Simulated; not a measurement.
**YAlCu (P-62m): cell relaxations under several functionals in Python**

Aim: cell relaxations under several functionals, for YAlCu (P-62m), run from a script.

Program: an electronic-structure code through its Python package. The levels of theory stand in the script. These are calculated values, not measurements.

### 1 Starting point

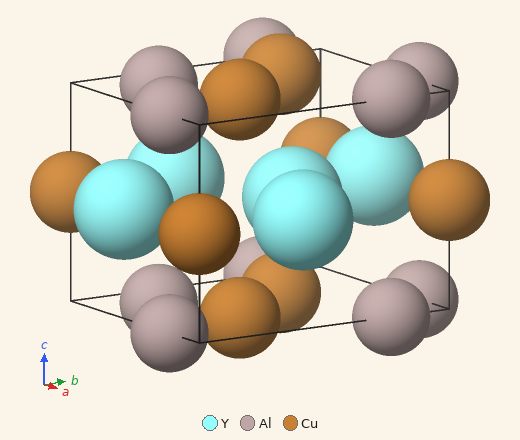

The starting structure, viewed slightly off an axis; yttrium teal, aluminium light grey, copper orange. Atoms on cell faces are repeated.

The script holds or builds the structure itself.

### 2 The script

yalcu.py reads:

```python
"""How the lattice of YAlCu depends on the functional."""

import dft as az
import numpy as np

def edges_and_angles(cell):
    cell = np.asarray(cell)
    a, b, c = np.linalg.norm(cell, axis=1)
    cosines = cell[1] @ cell[2] / (b * c), cell[0] @ cell[2] / (a * c), cell[0] @ cell[1] / (a * b)
    return (a, b, c, *np.degrees(np.arccos(cosines)))

xtal = (
    az.Lattice.from_parameters(7.01973336, 7.01973336, 4.00448136, alpha=90, beta=90, gamma=120)
    .space_group(189)
    .atom("Y", (0.0, 0.41418566, 0.5))
    .atom("Al", (0.0, 0.76736931, 0.0))
    .atom("Cu", (1 / 3, 2 / 3, 0.0))
    .atom("Cu", (0.0, 0.0, 0.5))
)

job = (
    xtal.calculation()
    .basis(420)
    .kpoints(4, 4, 6)
    .occupations("Fermi-Dirac", width=0.15)
    .relax(cell=True, force_tolerance=0.02)
)

levels = [("blyp", "d3bj"), ("pbesol", "d3bj"), ("pbesol", "none")]
print("level            a       b       c    alpha   beta  gamma  V/atom  steps")
for name, dispersion in levels:
    seen = []
    run = job.functional(name, dispersion=dispersion).session().plan()
    out = run.execute(on_event=lambda e: seen.append(e) if e["event"] == "relax_step" else None)
    cell = out.lattice.cell_ang
    label = name if dispersion == "none" else f"{name}+{dispersion}"
    print("{:13s} {:7.4f} {:7.4f} {:7.4f} {:6.2f} {:6.2f} {:6.2f}".format(label, *edges_and_angles(cell)), f"{abs(np.linalg.det(cell)) / len(out.lattice.sites):7.3f} {len(seen):5d}")
```

### 3 The run

Launch:

```
$ python yalcu.py
```

Log:

```text
level            a       b       c    alpha   beta  gamma  V/atom  steps
blyp+d3bj      6.9018  6.9018  3.9407  90.00  90.00 120.00  18.063     6
pbesol+d3bj    6.8821  6.8821  3.9053  90.00  90.00 120.00  17.799     8
pbesol         6.9852  6.9852  3.9502  90.00  90.00 120.00  18.546     6
```

It took 5.6 min on 1 thread of Intel Xeon Platinum 8259CL at 2.50GHz (Skylake/Cascade Lake), shared host; peak memory 0.6 GiB.

### 4 What each run gave

The 3 runs, in the order started:

| run | functional | dispersion | energy (eV/atom) | final volume (Å³/atom) | pressure (GPa) | SCF cycles in all | CPU time (s) |
| --- | --- | --- | --- | --- | --- | --- | --- |
| 1 | blyp | d3bj | -3680.1231 | 18.06 | -0.01 | 44 | 110 |
| 2 | pbesol | d3bj | -3637.0471 | 17.80 | 0.02 | 55 | 130 |
| 3 | pbesol | none | -3636.6219 | 18.55 | -0.01 | 42 | 93 |

Energies are free energies F = E - TS of the smeared occupations. Totals hang on method, basis and potentials, so only like runs compare.

### 5 Path of the relaxation of run 1

Step by step:

| step | E - E(step 1) (eV/cell) | largest force component (eV/Å) | pressure (GPa) | volume (Å³) |
| --- | --- | --- | --- | --- |
| 1 | 0.0000 | 0.1908 | -4.05 | 170.89 |
| 2 | -0.0701 | 0.1703 | 3.07 | 157.50 |
| 3 | -0.1212 | 0.0274 | -0.24 | 163.02 |
| 4 | -0.1217 | 0.0256 | -0.05 | 162.63 |
| 5 | -0.1219 | 0.0014 | 0.00 | 162.56 |
| 6 | -0.1202 | 0.0013 | -0.01 | 162.56 |

Step 1 is the start. Step 6 repeats the geometry before it on a plane-wave basis chosen anew for that cell, so its energy need not be comparable with the rows above.

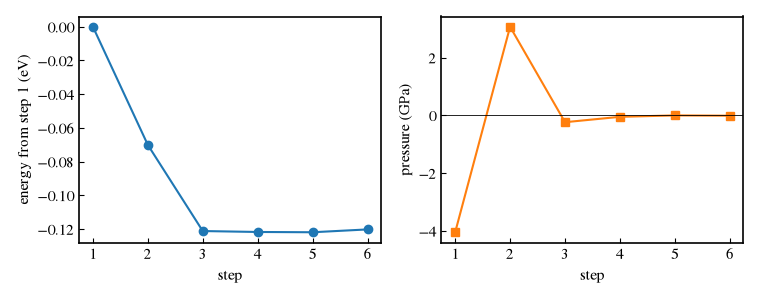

Energy and pressure along the relaxation.

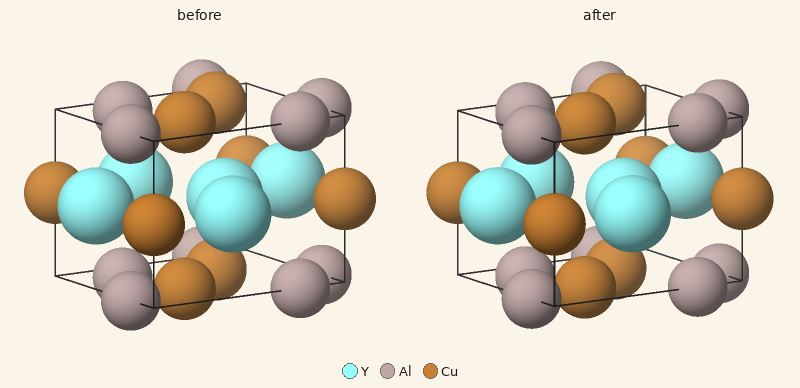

Before and after, at one scale.

|  | before | after | change |
| --- | --- | --- | --- |
| a (Å) | 7.020 | 6.902 | -1.7 % |
| b (Å) | 7.020 | 6.902 | -1.7 % |
| c (Å) | 4.004 | 3.941 | -1.6 % |
| volume (Å³/atom) | 18.99 | 18.06 | -4.9 % |
| shortest distance (Å) | 2.584 | 2.561 | -0.9 % |
| space group (0.01 Å) | P-62m | P-62m | same |

Forces and stress were held to the start's 12 operations: a distortion of lower symmetry was not tested.

### 6 The relaxation of run 3, step by step

The steps of the relaxation:

```csv
step,E - E(step 1) (eV/cell),largest force component (eV/Å),pressure (GPa),volume (Å³)
1,0.0000,0.2182,-1.93,170.89
2,-0.0219,0.0619,1.60,164.01
3,-0.0370,0.0208,-0.01,166.95
4,-0.0371,0.0072,-0.04,166.98
5,-0.0372,0.0015,0.00,166.92
6,-0.0365,0.0015,-0.01,166.92
```

Step 1 is the start. Step 6 repeats the geometry before it on a plane-wave basis chosen anew for that cell, so its energy need not be comparable with the rows above.

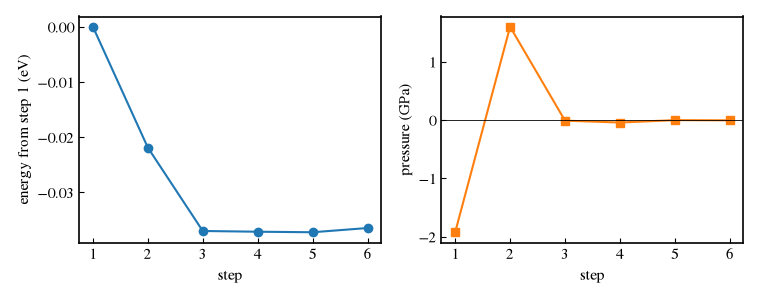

Energy and pressure along the relaxation.

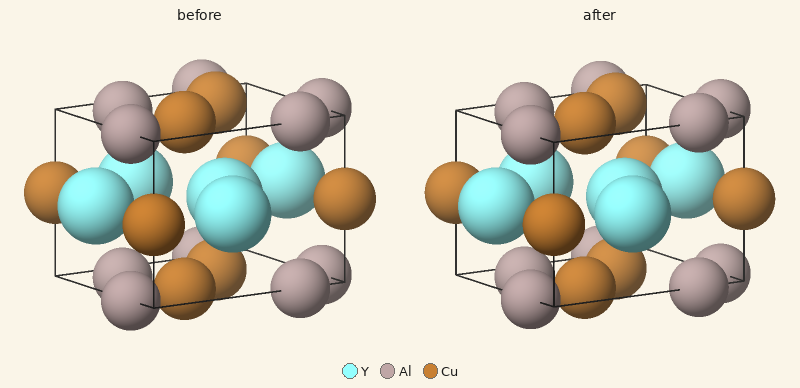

Before and after, at one scale. The change is too small to see at this scale.

|  | before | after | change |
| --- | --- | --- | --- |
| a (Å) | 7.020 | 6.985 | -0.5 % |
| b (Å) | 7.020 | 6.985 | -0.5 % |
| c (Å) | 4.004 | 3.950 | -1.4 % |
| volume (Å³/atom) | 18.99 | 18.55 | -2.3 % |
| shortest distance (Å) | 2.584 | 2.579 | -0.2 % |
| space group (0.01 Å) | P-62m | P-62m | same |

Forces and stress were held to the start's 12 operations: a distortion of lower symmetry was not tested.

### 7 Outcome

| quantity | value |
| --- | --- |
| runs compared | 3 |
| relaxed volume | 17.80 (pbesol d3bj) to 18.55 Å³/atom (pbesol) |

From smallest to largest: PBEsol+D3BJ (17.80 Å³ an atom, -6.3 % against the start), BLYP+D3BJ (18.06 Å³ an atom, -4.9 % against the start) and PBEsol (18.55 Å³ an atom, -2.3 % against the start). The spread is 4.2 % in volume. In run 1, the volume shrank by 4.9 % over 4 moves, and the space group stayed P-62m. In run 3, the volume shrank by 2.3 % over 4 moves, and the space group stayed P-62m. Caveats:
- BLYP and dispersion corrections can be off by several per cent in the lattices of metals, and by several GPa in the pressure at a fixed cell.
- The mesh is modest for a metal, so energies can be off by several to tens of meV an atom and pressures by half a GPa or more; differences at equal mesh fare better.
- This cell is a computed structure, which may not be the phase found in nature.
